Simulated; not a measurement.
# How the atoms sit in Mg₂Tl

Mg₂Tl (space group P6̄2m, No. 189); a = 8.082 Å and c = 3.673 Å. Cell and atoms were relaxed with r²SCAN.

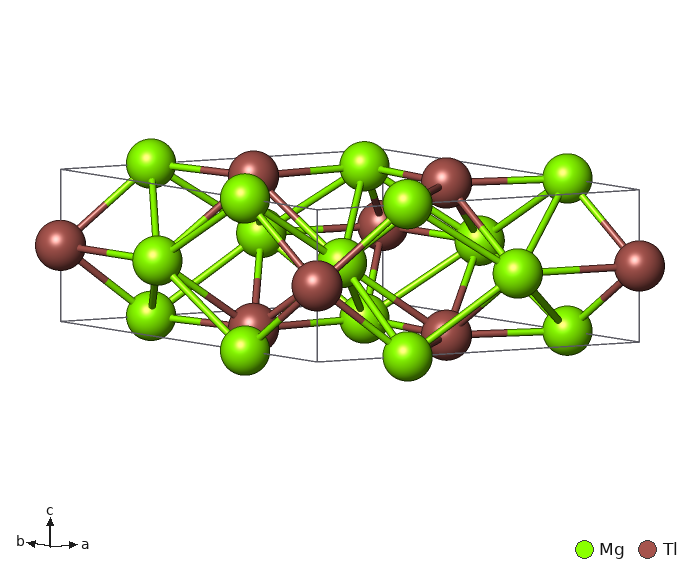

The frame is the conventional cell.

Of the 6 Mg atoms in the cell, 3 have four Tl neighbours, 2.92–2.93 Å away. The other 3 have six Mg and five Tl neighbours, five at 3.05–3.13 Å and six at 3.30–3.32 Å. Each Tl has nine Mg neighbours, 2.92–3.13 Å away, at the corners of a distorted tricapped trigonal prism.

With 3 formula units in a cell of 207.8 Å³ the density is 6.07 g/cm³. The run says nothing on whether this crystal structure is the stable one.

The run (cell relaxation, r2SCAN, Mg2Tl, 9 atoms, k-mesh 6×6×10, cutoff 500 eV) took 74 s on 4 threads of Arm Neoverse V2, shared host.
